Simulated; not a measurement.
# CH8BNO3: a spread of methods and bases

Aim: run CH8BNO3 under a spread of inputs, and see what each costs and gives.

Method: the settings change from run to run; program: unnamed code, Gaussian basis.

## (1) The geometry

The geometry comes from an earlier relaxation with PBE0-D4 in a triple-zeta def2 set; it is a stationary point, not always the lowest conformer.

SMILES `C[NH2+][B-](O)(O)O`, 14 atoms, charge 0, spin multiplicity 1.

Atoms are counted from 1 here; the program's logs count them from 0.

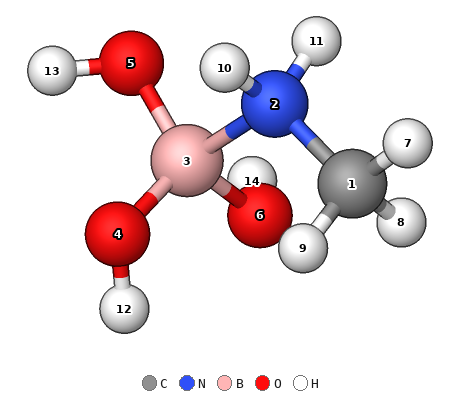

The geometry (carbon grey, nitrogen blue, boron pink, oxygen red, hydrogen white); atoms are numbered from 1 in the order of the file.

## (2) BLYP/cc-pVTZ-DK

This run has multiplicity 3, atoms shaken by 0.08 Å, density fitting with cc-pVTZ-jkfit.

The input, in.yaml:

```yaml
crystal:
  periodic: [false, false, false]
  atoms:
    - {symbol: C, position_ang: [-0.112226, -1.447818, 0.833701]}
    - {symbol: N, position_ang: [0.782988, -0.481093, 0.112845]}
    - {symbol: B, position_ang: [-0.237336, 0.866552, -0.433240]}
    - {symbol: O, position_ang: [-0.540526, 1.435637, 0.898996]}
    - {symbol: O, position_ang: [0.978569, 1.585513, -1.207660]}
    - {symbol: O, position_ang: [-1.137710, 0.291285, -1.213959]}
    - {symbol: H, position_ang: [0.522787, -2.412658, 1.114542]}
    - {symbol: H, position_ang: [-0.934897, -1.735123, 0.299925]}
    - {symbol: H, position_ang: [-0.635784, -0.967493, 1.693154]}
    - {symbol: H, position_ang: [1.546551, -0.175990, 0.689348]}
    - {symbol: H, position_ang: [1.138248, -0.911636, -0.682218]}
    - {symbol: H, position_ang: [-1.341236, 1.575007, 0.885132]}
    - {symbol: H, position_ang: [0.983444, 2.449607, -0.817234]}
    - {symbol: H, position_ang: [-1.028691, 0.497776, -2.216193]}
basis:
  gaussian: {orbitals: cc-pVTZ-DK, fitting: {mean_field: cc-pVTZ-jkfit}}
magnetization: {spin_polarized: true, initial_magnetization: 2}
hamiltonian: {xc: {name: BLYP}}
output: {forces: true}
```

Launch:

```console
> dft run in.yaml --threads 4 --pin off --events-out ev --progress --plain --max-ram 11315MiB
```

Output:

```text
Functional definition: BLYP
  name "BLYP"
  cite "Becke, Phys. Rev. A 38, 3098 (1988) doi:10.1103/PhysRevA.38.3098"
  cite "Lee, Yang & Parr, Phys. Rev. B 37, 785 (1988) doi:10.1103/PhysRevB.37.785"
  parameter beta = 0.0042
  parameter a = 0.04918
  parameter b = 0.132
  parameter c = 0.2533
  parameter d = 0.349
  exchange = b88_x(beta = beta)
  correlation = lyp_c(a = a, b = b, c = c, d = d)
714 factors; integrals over basis functions are off by at most 7.0e-1 eV
mean field evaluation 1: about -9448.1025 eV, gradient 8.7e1 eV
mean field evaluation 2: about -9291.1057 eV, gradient 1.9e2 eV
mean field evaluation 4: about -9467.6921 eV, gradient 5.1e1 eV
mean field evaluation 8: about -9478.1059 eV, gradient 2.9e0 eV
mean field evaluation 16: about -9478.1410 eV, gradient 9.1e-3 eV
mean field evaluation 32: about -9475.5763 eV, gradient 1.3e1 eV
mean field evaluation 64: about -9475.7896 eV, gradient 4.7e0 eV
mean field -9478.14102198 eV, -348.3152580432 hartree, gradient 6.1e-5 eV, S^2 2.002603; 6 other end points of the search recorded, 0 dependent functions left out
the calculation of the forces begins
reference -9478.14144026 eV, -348.3152734144 hartree; 26, 24 occupied and 266, 268 virtual orbitals, 714 factors
Total energy: -9478.14144026 eV, -348.3152734144 hartree
Relativity: scalar
Atom 0 at    -0.112226    -1.447818     0.833701 Å, force     1.845280    -0.546295     2.605710 eV/Å
Atom 1 at     0.782988    -0.481093     0.112845 Å, force    -2.811572    -0.091853     1.824256 eV/Å
Atom 2 at    -0.237336     0.866552    -0.433240 Å, force     3.492590     1.710528     1.584521 eV/Å
Atom 3 at    -0.540526     1.435637     0.898996 Å, force    13.585148    -2.580356    -1.630599 eV/Å
Atom 4 at     0.978569     1.585513    -1.207660 Å, force    -1.572454    -2.634556     0.413002 eV/Å
Atom 5 at    -1.137710     0.291285    -1.213959 Å, force    -2.072250    -0.772749    -1.794796 eV/Å
Atom 6 at     0.522787    -2.412658     1.114542 Å, force    -0.823529     1.695011    -0.336606 eV/Å
Atom 7 at    -0.934897    -1.735123     0.299925 Å, force    -1.661572    -0.918398    -2.295506 eV/Å
Atom 8 at    -0.635784    -0.967493     1.693154 Å, force     1.192174    -0.127402     0.000383 eV/Å
Atom 9 at     1.546551    -0.175990     0.689348 Å, force     1.246104     0.707832     1.060357 eV/Å
Atom 10 at     1.138248    -0.911636    -0.682218 Å, force     1.230089    -1.261909    -2.733424 eV/Å
Atom 11 at    -1.341236     1.575007     0.885132 Å, force   -13.849802     2.692937     0.302500 eV/Å
Atom 12 at     0.983444     2.449607    -0.817234 Å, force     0.300166     2.185980     0.757813 eV/Å
Atom 13 at    -1.028691     0.497776    -2.216193 Å, force    -0.100372    -0.058772     0.242390 eV/Å
Dipole moment:    -0.054511    -0.149752     0.258185 e Å
```

It took 14 s on 4 threads of Arm Neoverse V2, shared host; peak memory 0.78 GiB.

Largest force 14.112 eV/Å, dipole 1.46 D, ⟨S²⟩ 2.003.

## (3) B2PLYP/def2-TZVPP

This run has multiplicity 3, high accuracy.

The input, in.yaml:

```yaml
crystal:
  periodic: [false, false, false]
  atoms:
    - {symbol: C, position_ang: [-0.052258, -1.535021, 0.859495]}
    - {symbol: N, position_ang: [0.745182, -0.553672, 0.120605]}
    - {symbol: B, position_ang: [-0.122408, 0.808413, -0.414806]}
    - {symbol: O, position_ang: [-0.492860, 1.471689, 0.798517]}
    - {symbol: O, position_ang: [0.856589, 1.496653, -1.205136]}
    - {symbol: O, position_ang: [-1.217981, 0.264229, -1.158961]}
    - {symbol: H, position_ang: [0.542717, -2.396673, 1.167494]}
    - {symbol: H, position_ang: [-0.872020, -1.855722, 0.219191]}
    - {symbol: H, position_ang: [-0.466747, -1.041318, 1.736968]}
    - {symbol: H, position_ang: [1.503883, -0.194736, 0.691852]}
    - {symbol: H, position_ang: [1.165011, -0.966328, -0.706443]}
    - {symbol: H, position_ang: [-1.446597, 1.549778, 0.837201]}
    - {symbol: H, position_ang: [0.992375, 2.374299, -0.846288]}
    - {symbol: H, position_ang: [-1.147789, 0.549110, -2.070789]}
basis:
  gaussian: {orbitals: def2-TZVPP}
magnetization: {spin_polarized: true, initial_magnetization: 2}
hamiltonian: {xc: {name: B2PLYP}}
accuracy: high
output: {forces: true}
```

The command is unchanged.

Output:

```text
Functional definition: B2PLYP
  name "B2PLYP"
  cite "Grimme, J. Chem. Phys. 124, 034108 (2006) doi:10.1063/1.2148954"
  cite "Becke, Phys. Rev. A 38, 3098 (1988) doi:10.1103/PhysRevA.38.3098"
  cite "Lee, Yang & Parr, Phys. Rev. B 37, 785 (1988) doi:10.1103/PhysRevB.37.785"
  parameter a = 0.53
  parameter c = 0.27
  exchange = (1 - a)*b88_x + a*exact_x
  correlation = (1 - c)*lyp_c + c*(mp2_os + mp2_ss)
5412 factors; integrals over basis functions are off by at most 4.9e-8 eV
mean field evaluation 1: about -9448.9034 eV, gradient 5.0e1 eV
mean field evaluation 2: about -9449.0097 eV, gradient 4.9e1 eV
mean field evaluation 4: about -9457.9274 eV, gradient 4.7e0 eV
mean field evaluation 8: about -9458.1038 eV, gradient 7.5e-1 eV
mean field evaluation 16: about -9458.1199 eV, gradient 3.7e-1 eV
mean field evaluation 32: about -9458.2740 eV, gradient 2.2e0 eV
mean field -9458.47798712 eV, -347.5926548400 hartree, gradient 4.0e-8 eV, S^2 2.006627; 4 other end points of the search recorded, 0 dependent functions left out
6 core orbitals not correlated: weight in the atoms' cores, before any rotation towards them, 1.000 or more for the frozen orbitals, at most 0.000 for the correlated occupied ones
reference -9458.47801700 eV, -347.5926559381 hartree; 20, 18 occupied and 272, 274 virtual orbitals, 5412 factors
second order -39.43812390 eV of doubles, -0.00000000 eV of singles
the calculation of the forces begins
Total energy: -9469.12631045 eV, -347.9839735048 hartree
Atom 0 at    -0.052258    -1.535021     0.859495 Å, force    -0.959340    -0.131795     0.353746 eV/Å
Atom 1 at     0.745182    -0.553672     0.120605 Å, force     0.215169     0.817200    -0.519847 eV/Å
Atom 2 at    -0.122408     0.808413    -0.414806 Å, force    -2.032685    -1.721035     2.791661 eV/Å
Atom 3 at    -0.492860     1.471689     0.798517 Å, force     0.480118    -0.163998    -0.648318 eV/Å
Atom 4 at     0.856589     1.496653    -1.205136 Å, force     0.403806    -2.720212    -2.204258 eV/Å
Atom 5 at    -1.217981     0.264229    -1.158961 Å, force     0.464767     0.608270    -0.124274 eV/Å
Atom 6 at     0.542717    -2.396673     1.167494 Å, force     0.118738     0.218081    -0.172058 eV/Å
Atom 7 at    -0.872020    -1.855722     0.219191 Å, force     0.106047    -0.039057     0.080424 eV/Å
Atom 8 at    -0.466747    -1.041318     1.736968 Å, force     0.075610    -0.092819    -0.074951 eV/Å
Atom 9 at     1.503883    -0.194736     0.691852 Å, force     0.629850     0.152790     0.390634 eV/Å
Atom 10 at     1.165011    -0.966328    -0.706443 Å, force     0.363720    -0.320244    -0.472116 eV/Å
Atom 11 at    -1.446597     1.549778     0.837201 Å, force    -0.241372     0.127938    -0.004042 eV/Å
Atom 12 at     0.992375     2.374299    -0.846288 Å, force     0.645692     3.347437     1.228024 eV/Å
Atom 13 at    -1.147789     0.549110    -2.070789 Å, force    -0.270119    -0.082559    -0.624623 eV/Å
Dipole moment:    -0.058333    -0.508909     0.021022 e Å
```

It took 2.8 min on 4 threads of Arm Neoverse V2, shared host; peak memory 3.6 GiB.

Largest force 3.858 eV/Å, dipole 2.46 D, ⟨S²⟩ 2.007.

## (4) B2PLYP/pcseg-2

This run has high accuracy.

in.yaml: that of step 3 with these lines changed.

```diff
@@ -18,4 +18,3 @@
 basis:
-  gaussian: {orbitals: def2-TZVPP}
-magnetization: {spin_polarized: true, initial_magnetization: 2}
+  gaussian: {orbitals: pcseg-2}
 hamiltonian: {xc: {name: B2PLYP}}
```

Same command.

Output:

```text
Functional definition: B2PLYP
  name "B2PLYP"
  cite "Grimme, J. Chem. Phys. 124, 034108 (2006) doi:10.1063/1.2148954"
  cite "Becke, Phys. Rev. A 38, 3098 (1988) doi:10.1103/PhysRevA.38.3098"
  cite "Lee, Yang & Parr, Phys. Rev. B 37, 785 (1988) doi:10.1103/PhysRevB.37.785"
  parameter a = 0.53
  parameter c = 0.27
  exchange = (1 - a)*b88_x + a*exact_x
  correlation = (1 - c)*lyp_c + c*(mp2_os + mp2_ss)
5482 factors; integrals over basis functions are off by at most 8.3e-9 eV
mean field evaluation 1: about -9454.2693 eV, gradient 8.1e1 eV
mean field evaluation 2: about -9454.3839 eV, gradient 8.1e1 eV
mean field evaluation 4: about -9465.5366 eV, gradient 4.9e0 eV
mean field evaluation 8: about -9465.5970 eV, gradient 3.7e-1 eV
mean field evaluation 16: about -9465.5973 eV, gradient 3.2e-5 eV
mean field -9465.59733435 eV, -347.8542860251 hartree, gradient 6.5e-8 eV, S^2 0.000000; 0 other end points of the search recorded, 0 dependent functions left out
6 core orbitals not correlated: weight in the atoms' cores, before any rotation towards them, 1.000 or more for the frozen orbitals, at most 0.000 for the correlated occupied ones
reference -9465.59736586 eV, -347.8542871830 hartree; 19, 19 occupied and 267, 267 virtual orbitals, 5482 factors
second order -39.74706022 eV of doubles, -0.00000000 eV of singles
the calculation of the forces begins
Total energy: -9476.32907212 eV, -348.2486701138 hartree
Atom 0 at    -0.052258    -1.535021     0.859495 Å, force    -0.233380    -0.271545     0.203778 eV/Å
Atom 1 at     0.745182    -0.553672     0.120605 Å, force     0.232954     0.102235    -0.110981 eV/Å
Atom 2 at    -0.122408     0.808413    -0.414806 Å, force     0.031638    -0.021897     0.007493 eV/Å
Atom 3 at    -0.492860     1.471689     0.798517 Å, force    -0.107134     0.052525     0.068086 eV/Å
Atom 4 at     0.856589     1.496653    -1.205136 Å, force     0.069032     0.132669    -0.018087 eV/Å
Atom 5 at    -1.217981     0.264229    -1.158961 Å, force    -0.062980    -0.005971    -0.129222 eV/Å
Atom 6 at     0.542717    -2.396673     1.167494 Å, force    -0.081248     0.113280    -0.038888 eV/Å
Atom 7 at    -0.872020    -1.855722     0.219191 Å, force     0.116989     0.027279     0.092297 eV/Å
Atom 8 at    -0.466747    -1.041318     1.736968 Å, force     0.063591    -0.082979    -0.109327 eV/Å
Atom 9 at     1.503883    -0.194736     0.691852 Å, force    -0.041660    -0.040382    -0.048422 eV/Å
Atom 10 at     1.165011    -0.966328    -0.706443 Å, force    -0.011843     0.026972     0.068143 eV/Å
Atom 11 at    -1.446597     1.549778     0.837201 Å, force     0.039767     0.023507     0.038093 eV/Å
Atom 12 at     0.992375     2.374299    -0.846288 Å, force     0.023552    -0.025384    -0.050093 eV/Å
Atom 13 at    -1.147789     0.549110    -2.070789 Å, force    -0.039281    -0.030309     0.027130 eV/Å
Dipole moment:     0.296686    -0.543364     0.218596 e Å
```

It took 77 s on 4 threads of Arm Neoverse V2, shared host; peak memory 2.9 GiB.

Largest force 0.412 eV/Å, dipole 3.15 D.

## (5) r2SCANh/STO-3G

This run has charge -1, multiplicity 2, the search for lower states set to full.

in.yaml: that of step 4 with these lines changed.

```diff
@@ -18,5 +18,6 @@
 basis:
-  gaussian: {orbitals: pcseg-2}
-hamiltonian: {xc: {name: B2PLYP}}
-accuracy: high
-output: {forces: true}
+  gaussian: {orbitals: STO-3G}
+total_charge: -1
+magnetization: {spin_polarized: true, initial_magnetization: 1}
+hamiltonian: {xc: {name: r2SCANh}}
+scf: {lower_state_search: full}
```

Launched as before.

Output:

```text
Functional definition: r2SCANh
  name "r2SCANh"
  cite "Bursch, Neugebauer, Ehlert & Grimme, J. Chem. Phys. 156, 134105 (2022) doi:10.1063/5.0086040"
  cite "Furness, Kaplan, Ning, Perdew & Sun, J. Phys. Chem. Lett. 11, 8208 (2020) doi:10.1021/acs.jpclett.0c02405"
  cite "Furness, Kaplan, Ning, Perdew & Sun, J. Phys. Chem. Lett. 11, 9248 (2020) doi:10.1021/acs.jpclett.0c03077"
  parent r2scan
  parameter a = 0.1
  parameter k0 = 0.174
  parameter k1 = 0.065
  parameter a1 = 4.9479
  exchange = (1 - a)*r2scan_x(k0 = k0, k1 = k1, a1 = a1) + a*exact_x
  correlation = r2scan_c
552 factors; integrals over basis functions are off by at most 5.6e-5 eV
mean field evaluation 1: about -9333.1906 eV, gradient 1.5e1 eV
mean field evaluation 2: about -9333.1583 eV, gradient 1.5e1 eV
mean field evaluation 4: about -9334.9414 eV, gradient 2.4e0 eV
mean field evaluation 8: about -9334.9774 eV, gradient 3.1e-1 eV
mean field evaluation 16: about -9334.9783 eV, gradient 3.5e-4 eV
mean field evaluation 32: about -9334.9764 eV, gradient 3.3e-1 eV
mean field evaluation 64: about -9334.9783 eV, gradient 1.8e-5 eV
mean field -9334.97827839 eV, -343.0541242552 hartree, gradient 2.4e-5 eV, S^2 0.752580; 3 other end points of the search recorded, 0 dependent functions left out
reference -9334.97828526 eV, -343.0541245078 hartree; 26, 25 occupied and 12, 13 virtual orbitals, 552 factors
Total energy: -9334.97828526 eV, -343.0541245078 hartree
```

It took 3.8 s on 4 threads of Arm Neoverse V2, shared host.

⟨S²⟩ 0.753.

## (6) B3LYP5/cc-pVTZ-DK

This run has unrestricted orbitals, high accuracy.

in.yaml: that of step 5 with these lines changed.

```diff
@@ -18,6 +18,5 @@
 basis:
-  gaussian: {orbitals: STO-3G}
-total_charge: -1
-magnetization: {spin_polarized: true, initial_magnetization: 1}
-hamiltonian: {xc: {name: r2SCANh}}
-scf: {lower_state_search: full}
+  gaussian: {orbitals: cc-pVTZ-DK}
+magnetization: {spin_polarized: true, initial_magnetization: 0}
+hamiltonian: {xc: {name: B3LYP5}}
+accuracy: high
```

Same command.

Output:

```text
Functional definition: B3LYP5
  name "B3LYP5"
  cite "Stephens, Devlin, Chabalowski & Frisch, J. Phys. Chem. 98, 11623 (1994) doi:10.1021/j100096a001"
  cite "Becke, Phys. Rev. A 38, 3098 (1988) doi:10.1103/PhysRevA.38.3098"
  cite "Lee, Yang & Parr, Phys. Rev. B 37, 785 (1988) doi:10.1103/PhysRevB.37.785"
  cite "Vosko, Wilk & Nusair, Can. J. Phys. 58, 1200 (1980) doi:10.1139/p80-159"
  parameter a0 = 0.2
  parameter ax = 0.72
  parameter ac = 0.81
  exchange = (1 - a0 - ax)*slater_x + ax*b88_x + a0*exact_x
  correlation = (1 - ac)*vwn5_c + ac*lyp_c
5366 factors; integrals over basis functions are off by at most 7.1e-9 eV
mean field evaluation 1: about -9467.3084 eV, gradient 7.1e1 eV
mean field evaluation 2: about -9445.0546 eV, gradient 1.0e2 eV
mean field evaluation 4: about -9483.7210 eV, gradient 4.0e0 eV
mean field evaluation 8: about -9483.9447 eV, gradient 3.8e-1 eV
mean field evaluation 16: about -9483.9452 eV, gradient 5.7e-5 eV
mean field -9483.94519034 eV, -348.5285572961 hartree, gradient 3.2e-8 eV, S^2 0.000000; 0 other end points of the search recorded, 0 dependent functions left out
reference -9483.94523572 eV, -348.5285589638 hartree; 25, 25 occupied and 267, 267 virtual orbitals, 5366 factors
Total energy: -9483.94523572 eV, -348.5285589638 hartree
Relativity: scalar
```

Run time: 26 s. Hardware: 4 threads of Arm Neoverse V2, shared host; peak memory 3.2 GiB.

⟨S²⟩ 0.000.

## (7) BLYP/cc-pVTZ

Set apart from the defaults: finite nuclei, D3(BJ) dispersion, the search for lower states set to off.

in.yaml: that of step 6 with these lines changed.

```diff
@@ -18,5 +18,5 @@
 basis:
-  gaussian: {orbitals: cc-pVTZ-DK}
-magnetization: {spin_polarized: true, initial_magnetization: 0}
-hamiltonian: {xc: {name: B3LYP5}}
-accuracy: high
+  gaussian: {orbitals: cc-pVTZ, nuclear_model: gaussian}
+hamiltonian: {xc: {name: BLYP}, dispersion: d3bj}
+scf: {lower_state_search: off}
+output: {forces: true}
```

The command is unchanged.

Output:

```text
Functional definition: BLYP
  name "BLYP"
  cite "Becke, Phys. Rev. A 38, 3098 (1988) doi:10.1103/PhysRevA.38.3098"
  cite "Lee, Yang & Parr, Phys. Rev. B 37, 785 (1988) doi:10.1103/PhysRevB.37.785"
  parameter beta = 0.0042
  parameter a = 0.04918
  parameter b = 0.132
  parameter c = 0.2533
  parameter d = 0.349
  exchange = b88_x(beta = beta)
  correlation = lyp_c(a = a, b = b, c = c, d = d)
these checks for a lower state are left out or cut short: stability, starts, cluster_reference, orbital_swaps, neighbouring_geometries, increment
1532 factors; their error is unknown
mean field evaluation 1: about -9457.2832 eV, gradient 1.2e2 eV
mean field evaluation 2: about -9374.7639 eV, gradient 2.3e2 eV
mean field evaluation 4: about -9479.5936 eV, gradient 1.8e1 eV
mean field evaluation 8: about -9480.2410 eV, gradient 1.7e-1 eV
mean field evaluation 16: about -9480.2081 eV, gradient 7.8e-4 eV
mean field -9480.20805269 eV, -348.3912200206 hartree, gradient 5.1e-6 eV, S^2 0.000000; 0 other end points of the search recorded, 0 dependent functions left out
the calculation of the forces begins
reference -9480.20841299 eV, -348.3912332613 hartree; 25, 25 occupied and 267, 267 virtual orbitals, 1532 factors
Total energy: -9480.76069242 eV, -348.4115291560 hartree
Atom 0 at    -0.052258    -1.535021     0.859495 Å, force    -0.274315    -0.420825     0.303234 eV/Å
Atom 1 at     0.745182    -0.553672     0.120605 Å, force     0.198634     0.115996    -0.112506 eV/Å
Atom 2 at    -0.122408     0.808413    -0.414806 Å, force    -0.018024     0.075369    -0.049764 eV/Å
Atom 3 at    -0.492860     1.471689     0.798517 Å, force     0.344297     0.233627     0.487772 eV/Å
Atom 4 at     0.856589     1.496653    -1.205136 Å, force     0.330208    -0.174004    -0.506928 eV/Å
Atom 5 at    -1.217981     0.264229    -1.158961 Å, force    -0.488107    -0.368541     0.162403 eV/Å
Atom 6 at     0.542717    -2.396673     1.167494 Å, force     0.062209    -0.133510     0.054563 eV/Å
Atom 7 at    -0.872020    -1.855722     0.219191 Å, force    -0.097500    -0.045496    -0.075702 eV/Å
Atom 8 at    -0.466747    -1.041318     1.736968 Å, force    -0.056655     0.058923     0.106406 eV/Å
Atom 9 at     1.503883    -0.194736     0.691852 Å, force     0.262815     0.106175     0.164374 eV/Å
Atom 10 at     1.165011    -0.966328    -0.706443 Å, force     0.151510    -0.129227    -0.256347 eV/Å
Atom 11 at    -1.446597     1.549778     0.837201 Å, force    -0.527296     0.056005     0.052920 eV/Å
Atom 12 at     0.992375     2.374299    -0.846288 Å, force     0.097988     0.491192     0.177993 eV/Å
Atom 13 at    -1.147789     0.549110    -2.070789 Å, force     0.014236     0.134315    -0.508419 eV/Å
Dipole moment:     0.293280    -0.514480     0.203523 e Å
Checks for a lower state left out: stability, starts, cluster_reference, orbital_swaps, neighbouring_geometries, increment
```

Wall time 1.9 s (4 threads of Arm Neoverse V2, shared host).

Largest force 0.641 eV/Å, dipole 3.01 D.

(Part 1 of 2 ends here.)
